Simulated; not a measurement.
**Preparing SiO2 (P3_121) as a host crystal**

Before any defect goes in: SiO2 (P3_121) at rest, and how it screens a charge.

Main program and level: unnamed code; plane-wave PAW DFT, PBEsol; relaxation of the host's cell and atoms; PAW set soft_1, in the first sound run; inputs show where later runs differ.

### 1. The starting structure

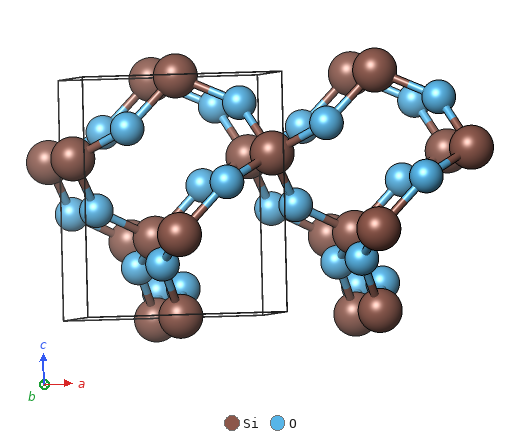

The starting structure, seen slightly off an axis (silicon brown, oxygen blue). 2×2×1 cells are drawn. Some periodic images of atoms are drawn too.

### 2. Host cell relaxation

Cell and atoms are relaxed together, until forces and stress fall under their thresholds.

Contents of cell/input.yaml:

```yaml
crystal:
  lattice:
    - [4.9149662, 0.0, 0.0]
    - [-2.4574831, 4.2564856, 0.0]
    - [0.0, 0.0, 5.4313011]
  atoms:
    - { symbol: Si, position: [0.53108859, 0.53108859, 0.0] }
    - { symbol: Si, position: [0.0, 0.46891141, 0.66666667] }
    - { symbol: Si, position: [0.46891141, 0.0, 0.33333333] }
    - { symbol: O, position: [0.26922311, 0.41339429, 0.78489098] }
    - { symbol: O, position: [0.58660571, 0.85582882, 0.11822431] }
    - { symbol: O, position: [0.14417118, 0.73077689, 0.45155765] }
    - { symbol: O, position: [0.41339429, 0.26922311, 0.21510902] }
    - { symbol: O, position: [0.73077689, 0.14417118, 0.54844235] }
    - { symbol: O, position: [0.85582882, 0.58660571, 0.88177569] }
basis:
  ecutwfc: 420
  xc_grid: 2
hamiltonian:
  xc: pbesol
  pseudopotentials: { kind: paw, paw: { folder: soft_1 }, xc_functional: pbe }
kpoints:
  mp_grid: { grid: [7, 7, 5] }
scf:
  occupations: { method: fixed }
  max_iter: 100
relax:
  f_tol: 0.005
  max_steps: 60
  cell: {}
output:
  forces: true
  stress: true
checkpoint:
  write: "../cell.run"
  compress: false
  write_wavefunctions: false
  write_every: 100000
```

Started as:

```console
$ dft run input.yaml --threads 32 --pin off --max-ram 84787MiB --backend cuda --events-out ev --progress --plain --runs-dir out --max-vram 78GiB
```

Numbers of over 12 decimals in the logs are rounded to 6 here.

The program printed:

```text
[... repeated set-up lines and file paths are left out, and long positions are rounded to six places ...]
Engine: dft, aarch64-unknown-linux-gnu
Pseudopotentials: kind: paw
Pseudopotential: Si, paw, valence charge 4, recommended cutoff 420 eV (normal), soft_1/Si.paw
Pseudopotential: O, paw, valence charge 6, recommended cutoff 420 eV (normal), soft_1/O.paw
Functional definition: PBEsol
  exchange = pbesol_x
  correlation = pbesol_c
[...]
Crystal: 9 atoms, lattice volume = 113.625 Å³
Basis set: ecut = 420 eV, 2209 PW (Γ), exchange–correlation on 72×72×80 points (8 copies of the dense FFT grid, shifted against one another)
Bands: 33, of which v1, the nominal top of the filled ones, is band 24 counted from 1 (23 counted from 0)
Symmetry: 6 space group operations
Space group: P3121 (ITA 152), of the structure as read, at distance tolerance 4.8e-5 Å
k-points: 32 of 245 (time reversal used)
Non-local potential: Si, projectors of the file, l = 0: 2, l = 1: 2, l = 2: 1
Non-local potential: O, projectors of the file, l = 0: 2, l = 1: 2, l = 2: 1
PAW form: soft (Blöchl's): semilocal exchange-correlation on the pseudo side does not see the compensation charge
PAW frozen core: Si, regenerated for the run's functional, and the local potential with it (the file was generated under x = pbe(κ = 0.804, μ = 0.219515), c = pbe(β = 0.066725))
PAW frozen core: O, regenerated for the run's functional, and the local potential with it (the file was generated under x = pbe(κ = 0.804, μ = 0.219515), c = pbe(β = 0.066725))
PAW one-centre angular grid: Si, 110 points (default); XC on 64 Gauss nodes
PAW one-centre angular grid: O, 110 points (default); XC on 64 Gauss nodes
Initial density: superposition of atomic densities (chi_scale 0.1, normalization cell, long waves kept (reshape's long-wave potential 0.01 eV rms))
Initial wavefunctions: pseudopotential atomic-orbital guess
[...]
Functional: x = pbesol(κ = 0.804, μ = 0.123457), c = pbesol(β = 0.046)
SCF iter   1: F=—  HF=-5244.301008 eV  |Δ(HF+E_count)|=         —  Δρ=1.24e-1  dr2=1.57e1  Hψ=4736
preconditioner: auto → Resta (q_TF=auto, 2.363 Å⁻¹)  ε∞=2.8  [insulator: Δε(μ)=7.128 eV  Ē_g=17.996 eV  n_scr=22 (ndim 8)  ℏωp=24.1 eV  f_vac=0.003  ε∞_Penn≈2.8]
SCF iter   2: F=—  HF=-5239.959281 eV  |Δ(HF+E_count)|=    4.34e0  Δρ=4.29e-2  dr2=8.81e-1  Hψ=2364
SCF iter   3: F=—  HF=-5239.861956 eV  |Δ(HF+E_count)|=   9.73e-2  Δρ=2.05e-2  dr2=2.69e-1  Hψ=988
automatic band count: iteration 3 solves 29 bands in place of 33: the levels show a gap, and the empty bands left out lie too high to hold charge; the band table lists the bands solved (type scf.n_extra_bands for more)
[...]
SCF 1 converged in 8 iterations: F = -5239.861946 eV  dr2 = 1.07e-8
  greatest PAW one-centre occupation: 0.859 electrons in one spin orbital (limit 2), on the O atom at site 6 (counted from 0), in its partial waves of l = 0
relax step   1: F+E_penalty+E_count = -5239.86194633 eV  Δ(F+E_penalty+E_count) = +0.000e0 eV  max|allowed force component| = 1.634e-1 eV/Å  Δτ_max = 0.0000 Å  P = +2.724 GPa  Ω = 113.625 Å³  (8 SCF iters, dr2 threshold 1.00e-7 eV, accepted)
[... the SCF cycles and remarks between the steps are left out from here to the last step ...]
relax step   2: F+E_penalty+E_count = -5239.86996661 eV  Δ(F+E_penalty+E_count) = -8.020e-3 eV  max|allowed force component| = 1.015e-1 eV/Å  Δτ_max = 0.0017 Å  P = +1.424 GPa  Ω = 114.405 Å³  energy of the carried Pulay correction = -1.927e-3 eV  (5 SCF iters, dr2 threshold 9.00e-7 eV, accepted)
[...]
Crystal: 9 atoms, lattice volume = 115.270 Å³
Basis set: ecut = 420 eV, 2221 PW (Γ), exchange–correlation on 72×72×80 points (8 copies of the dense FFT grid, shifted against one another)
[...]
SCF 3 converged in 5 iterations: F = -5239.872092 eV  dr2 = 6.03e-8
[...]
SCF 4 converged in 5 iterations: F = -5239.872793 eV  dr2 = 2.54e-8
[...]
SCF 5 converged in 5 iterations: F = -5239.872640 eV  dr2 = 5.49e-9
[...]
SCF 6 converged in 5 iterations: F = -5239.876789 eV  dr2 = 5.24e-11
[...]
SCF 7 converged in 5 iterations: F = -5239.876378 eV  dr2 = 8.45e-9
[...]
iter 1 solved again at ethr=2.26e-7 eV; its pass at ethr=3.10e-3 eV (dr2=1.08e-4 eV) is discarded
SCF iter   1: F=—  HF=-5239.876882 eV  |Δ(HF+E_count)|=         —  Δρ=1.51e-5  dr2=4.29e-8  Hψ=7648
eigensolver tolerance schedule: the retry pair's looser diagonalisation over-reported the residual by 2522.18 of it (diagonalisation noise at 0.22 of the residual, at the tolerance the schedule requests for it); [...]
[...]
SCF iter   2: F=—  HF=-5239.876985 eV  |Δ(HF+E_count)|=   1.03e-4  Δρ=7.24e-6  dr2=1.24e-8  Hψ=2454
SCF iter   3: F=—  HF=-5239.876985 eV  |Δ(HF+E_count)|=   2.08e-8  Δρ=2.08e-6  dr2=1.66e-9  Hψ=1522
SCF iter   4: F=—  HF=-5239.876985 eV  |Δ(HF+E_count)|=   1.74e-9  Δρ=3.49e-7  dr2=1.73e-10  Hψ=1514
SCF iter   5: F=-5239.876985 eV  HF=-5239.876985 eV  |Δ(HF+E_count)|=  2.15e-10  Δρ=1.08e-7  dr2=1.46e-11  Hψ=7011
SCF 8 converged in 5 iterations: F = -5239.876985 eV  dr2 = 1.46e-11
relax step   8: F+E_penalty+E_count = -5239.87698502 eV  Δ(F+E_penalty+E_count) = -6.072e-4 eV  max|allowed force component| = 8.224e-4 eV/Å  Δτ_max = 0.0000 Å  P = +0.012 GPa  Ω = 115.390 Å³  stress off target by 1.44e-2 GPa  SCF on the basis re-selected at this cell (its energy is not comparable with the rows above)  (5 SCF iters)
basis re-selected at this cell: Δ(F+E_penalty+E_count) = -6.072e-4 eV, ΔP = +0.004 GPa vs the last step (what re-selecting the basis moved, of the pressure what is left beyond the Pulay correction that the steps carried, after the strain that the cell walked [...]
SCF converged after 5 iterations
Free energy (F): -5239.876985 eV
Harris-Foulkes:  -5239.876985 eV  (|F-HF|=1.64e-11)
Internal energy: -5239.876985 eV  (E = F + TS)
E sigma→0 (E₀):  -5239.876985 eV
Fermi energy:    2.239612 eV
--- Per-component energies (eV) ---
  E_band       = -216.791675
  E_kinetic    = 1161.509028
  E_local      = -2937.309623  (includes V_loc(G=0)·N_el)
  E_nonlocal   = 382.533089
  E_hartree    = 1070.687601
  E_xc         = -594.901935
  E_vxc        = -691.576569  (∫ρ·V_xc dr)
  E_paw        = -2441.938790  (= ΣΔE_a)
  E_vpaw       = -273.327802  (= ΣTr[D̂ρ^β])
  E_aug_tail   = 0.005017  (compensation charges beyond the density's cutoff)
  E_ewald      = -1880.767780
  E_core_change = 0.306410  (= ΣΔE_core)
  E_smearing   = -0.000000  (= −TS)
  E_closure    = 0.000000  (closes the sum)
  Σ components = -5239.876985   (vs F -5239.876985, Δ=0.00e0)
--- Forces (eV/Å), atoms counted from 1 ---
  atom   1  Si    -0.00011047    -0.00019133    -0.00000000
  atom   2  Si    -0.00011047     0.00019133     0.00000000
  atom   3  Si     0.00022093     0.00000000     0.00000000
  atom   4  O      0.00043003    -0.00004841     0.00082243
  atom   5  O     -0.00017309     0.00039662     0.00082243
  atom   6  O     -0.00025694    -0.00034821     0.00082243
  [... 3 more lines of this table ...]
  max |Σ_I F_I| component: 3.00e-17 eV/Å
--- Stress (GPa, compression-positive) ---
        0.014450       0.000000       0.000000
        0.000000       0.014450       0.000000
        0.000000       0.000000       0.008183
  P = ⅓ Tr σ = 0.0124 GPa (0.124 kbar)
--- Band table (eV; the first three rows and the last of 32) ---
  k-point 0: bands = ["-17.0024", "-15.4924", "-15.4924", "-14.8495", "-14.8308", "-14.8308", "-5.9555", "-5.9555", "-3.1288", "-3.1232", [... rest cut ...]
  k-point 1: bands = ["-16.9252", "-15.9332", "-15.1155", "-14.8492", "-14.8397", "-14.8205", "-6.6225", "-5.1329", "-3.2865", "-3.1777", [... rest cut ...]
--- Relaxed structure (6 steps of the walk, 6 accepted, 2 SCFs on fresh bases) ---
  F+E_penalty+E_count = -5239.87698502 eV   max|allowed force component| = 8.224e-4 eV/Å   (the final SCF, on the basis selected at the relaxed cell)
  cell:  # Å, volume = 115.3897 Å³
    - [4.948414, 0, 3.1467769547728414e-18]
    - [-2.474207, 4.285452, -1.5733884773864207e-18]
    - [3.4773572017044256e-18, 0, 5.441322]
  atoms:
    - { symbol: Si, position: [0.529715, 0.529715, 0] }
    - { symbol: Si, position: [2.7287094550676746e-17, 0.470285, 0.666667] }
    - { symbol: Si, position: [0.470285, 0, 0.333333] }
    - { symbol: O, position: [0.267082, 0.412487, 0.785389] }
    - { symbol: O, position: [0.587513, 0.854595, 0.118722] }
    - { symbol: O, position: [0.145405, 0.732918, 0.452055] }
  [... 3 more lines of this table ...]
```

Run time: 2.7 s. Hardware: 1 × NVIDIA GB200 with 32 threads of Arm Neoverse V2, shared host; peak memory 1.1 GiB; 14 s of CPU time.

The steps of the relaxation:

```tsv
step	energy less that of the first step (eV)	largest force component (eV/Å)	pressure (GPa)	volume (Å³)
1	0.0000	0.1634	2.72	113.63
2	-0.0080	0.1015	1.42	114.41
3	-0.0101	0.0292	-0.01	115.27
4	-0.0108	0.0120	0.00	115.13
5	-0.0107	0.0013	0.00	115.20
6	-0.0148	0.0014	0.07	115.20
7	-0.0144	0.0008	0.01	115.39
8*	-0.0150	0.0008	0.01	115.39
```

Relaxation steps marked * repeat the geometry before them on a plane-wave basis chosen anew for their cell, so energy and pressure can jump there. The log counts 2 steps on a newly chosen plane-wave basis, not all of them marked here; energy and pressure can jump at such steps.

Forces are held to the 6 operations that the run works with; a distortion that breaks them can't arise in this run.

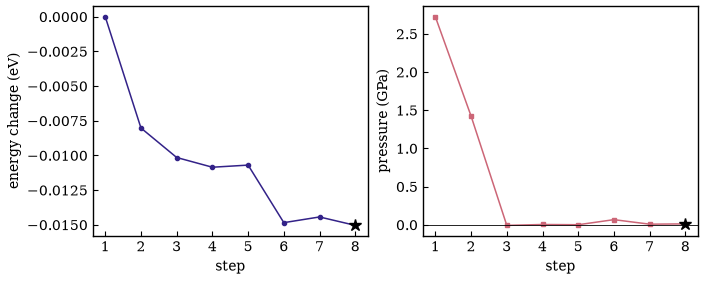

Energy and pressure along the relaxation. Stars mark steps on a basis chosen anew.

```tsv
conventional cell, symmetrised	before	after	change
a (Å)	4.915	4.948	+0.7 %
b (Å)	4.915	4.948	+0.7 %
c (Å)	5.431	5.441	+0.2 %
volume (Å³/atom)	12.63	12.82	+1.6 %
```

Numbers from this step:

* pressure: 0.01236 GPa

The relaxation ends with a largest force component of 8.2e-4 eV/Å and a pressure of 0.01 GPa.

### 3. Dielectric tensors of the host

The response to a uniform electric field gives the electronic dielectric tensor.

This step: plane-wave PAW DFPT, PBEsol; dielectric tensors, Born charges and zone-centre modes of the host; PAW set soft_1.

Contents of eps/input.yaml:

```yaml
crystal:
  lattice:
    - [4.9484137309, 0.0, 0.0]
    - [-2.4742068654, 4.2854519994, 0.0]
    - [0.0, 0.0, 5.4413216671]
  atoms:
    - { symbol: Si, position: [0.5297148839, 0.5297148839, 0.0] }
    - { symbol: Si, position: [0.0, 0.4702851161, 0.6666666667] }
    - { symbol: Si, position: [0.4702851161, 0.0, 0.3333333333] }
    - { symbol: O, position: [0.2670818754, 0.4124867885, 0.7853886872] }
    - { symbol: O, position: [0.5875132115, 0.8545950869, 0.1187220206] }
    - { symbol: O, position: [0.1454049131, 0.7329181246, 0.4520553539] }
    - { symbol: O, position: [0.4124867885, 0.2670818754, 0.2146113128] }
    - { symbol: O, position: [0.7329181246, 0.1454049131, 0.5479446461] }
    - { symbol: O, position: [0.8545950869, 0.5875132115, 0.8812779794] }
basis:
  ecutwfc: 420
hamiltonian:
  xc: pbesol
  pseudopotentials: { kind: paw, paw: { folder: soft_1 }, xc_functional: pbe }
kpoints:
  mp_grid: { grid: [6, 6, 5] }
scf:
  occupations: { method: fixed }
  max_iter: 100
phonons:
  method: dfpt
  dielectric: true
  rigid_motions: translations
```

The program printed:

```text
[...]
Crystal: 9 atoms, lattice volume = 115.390 Å³
Basis set: ecut = 420 eV, 2221 PW (Γ), exchange–correlation on 72×72×96 points (8 copies of the dense FFT grid, shifted against one another)
Bands: 33, of which v1, the nominal top of the filled ones, is band 24 counted from 1 (23 counted from 0)
Symmetry: 6 space group operations
k-points: 92 of 180 (irreducible under 1 space group operation, time reversal used)
[...]
SCF iter   1: F=—  HF=-5244.198598 eV  |Δ(HF+E_count)|=         —  Δρ=1.21e-1  dr2=1.54e1  Hψ=13698
[...]
SCF iter   6: F=—  HF=-5239.876814 eV  |Δ(HF+E_count)|=   2.89e-4  Δρ=8.83e-5  dr2=1.40e-5  Hψ=4648
[...]
SCF iter   8: F=—  HF=-5239.876948 eV  |Δ(HF+E_count)|=   1.16e-4  Δρ=2.83e-6  dr2=1.03e-8  Hψ=5235
[...]
SCF iter  10: F=-5239.876948 eV  HF=-5239.876948 eV  |Δ(HF+E_count)|=  2.51e-10  Δρ=8.50e-8  dr2=7.08e-12  Hψ=24751
SCF 1 converged in 10 iterations: F = -5239.876948 eV  dr2 = 7.08e-12
[...]
the response reads at least the filled bands of the reference SCF and the lowest empty band at each k-point, and that SCF's band table does not vouch for those bands. The notice of the band table in this run's record says why
[...]
NSCF: frozen V_eff on 1 k-points
[...]
NSCF: frozen V_eff on 27 k-points, pencils in batches of 32, up to order 132
[...]
DFPT response loops at q = (0, 0, 0) (fractional): preconditioner auto → none (the input reference at scf.mixing.eps_inf says where Resta's filter doesn't serve); β = 0.50; Anderson in place of MSR1; [...]
[...]
DFPT response loops at Γ: preconditioner auto → none (the input reference at scf.mixing.eps_inf says where Resta's filter doesn't serve); β = 0.50; Broyden in place of MSR1
SCF converged after 10 iterations
[...]
0.000000     2.143531     0.000000
       -0.000000     0.000000     2.332910
  softest optical mode at Γ: 120.51 cm⁻¹; the repairs (sum rule, projections) moved no ω² at Γ by more than (2.21 cm⁻¹)²
  Born effective charges Z* (e; rows j = field, columns β = displacement):
    site 0:
         3.50631   -0.29404    0.27070
        -0.29404    3.16679   -0.15629
        -0.23283    0.13442    3.45545
    site 1:
         3.50631    0.29404   -0.27070
         0.29404    3.16679   -0.15629
         0.23283    0.13442    3.45545
    site 2:
         2.99703    0.00000    0.00000
         0.00000    3.67608    0.31257
        -0.00000   -0.26885    3.45545
    site 3:
        -2.28883   -0.08201   -0.81960
        -0.02996   -1.04773   -0.06594
        -0.82362   -0.13825   -1.72773
    site 4:
        -1.40649    0.53938    0.46691
         0.59143   -1.93007   -0.67683
         0.53154   -0.64416   -1.72773
    site 5:
        -1.30952   -0.53545    0.35270
        -0.48339   -2.02704    0.74277
         0.29208    0.78240   -1.72773
    site 6:
        -1.30952    0.53545   -0.35270
         0.48339   -2.02704    0.74277
        -0.29208    0.78240   -1.72773
    site 7:
        -1.40649   -0.53938   -0.46691
        -0.59143   -1.93007   -0.67683
        -0.53154   -0.64416   -1.72773
    site 8:
        -2.28883    0.08201    0.81960
         0.02996   -1.04773   -0.06594
         0.82362   -0.13825   -1.72773
  Z* charge neutrality: 1.904e-5 e pre-enforcement
  k-mesh period / interband length: 27.2 Å / 0.99 Å = 27.61 at k = (0.0000, 0.0000, 0.0000), direct gap 6.033 eV — 14 or more, which is no proof of convergence
  optical modes at Γ without the LO–TO term, one row a degenerate level:
      ω (cm⁻¹)  modes    IR ((D/Å)²/amu)
        120.51      2             0.0010
        196.96      1             0.0000
        248.48      2             0.4034
        335.14      1             0.0000
        340.20      1             4.6221
        370.45      2             5.7750
        420.87      2            16.0035
        441.19      1             0.0000
        465.39      1             8.6164
        675.05      2             1.2200
        756.65      1             3.4125
[...]
optical modes at Γ + LO–TO along q̂ = [1.0000, 0.0000, 0.0000]:
      ω (cm⁻¹)  modes    IR ((D/Å)²/amu)
[...]
optical modes at Γ + LO–TO along q̂ = [0.0000, 1.0000, 0.0000]:
      ω (cm⁻¹)  modes    IR ((D/Å)²/amu)
[...]
optical modes at Γ + LO–TO along q̂ = [0.0000, 0.0000, 1.0000]:
      ω (cm⁻¹)  modes    IR ((D/Å)²/amu)
[...]
362.76      1             0.9464
        370.45      2             5.7750
        420.87      2            16.0035
        441.19      1             0.0000
        516.87      1             5.0599
        675.05      2             1.2200
        768.39      1             1.7067
        776.13      2             6.7693
       1043.92      2            85.1675
       1060.83      1             0.0000
       1135.31      2             1.0783
       1213.32      1            53.7517
```

The job ended after 6.4 s (1 × NVIDIA GB200 with 32 threads; peak memory 2.1 GiB).

Electronic dielectric tensor:

```
2.49 0.00 0.00
0.00 2.49 0.00
0.00 0.00 2.52
```

Static dielectric tensor:

```
4.63 0.00 0.00
0.00 4.63 0.00
0.00 0.00 4.85
```

The principal values of the electronic dielectric tensor are 2.49, 2.49 and 2.52. The principal values of the static dielectric tensor are 4.63, 4.63 and 4.85.

(Continued in part 2 of 2.)

[Logs are printed without paths, hosts, clocks, repeated set-up lines and the standing remarks that a program may print on its own settings, such as how far it seeks lower states.]

[Hosts, paths, dates, database ids (printed as entryN), source tags and the programs' standing remarks are cut or masked in the printed files.]

[Runs of the host that timed out are not shown.]

[For some hosts the program warned that the k-mesh of the response run may be too coarse for force constants and the static dielectric constant; such warnings are not always shown.]
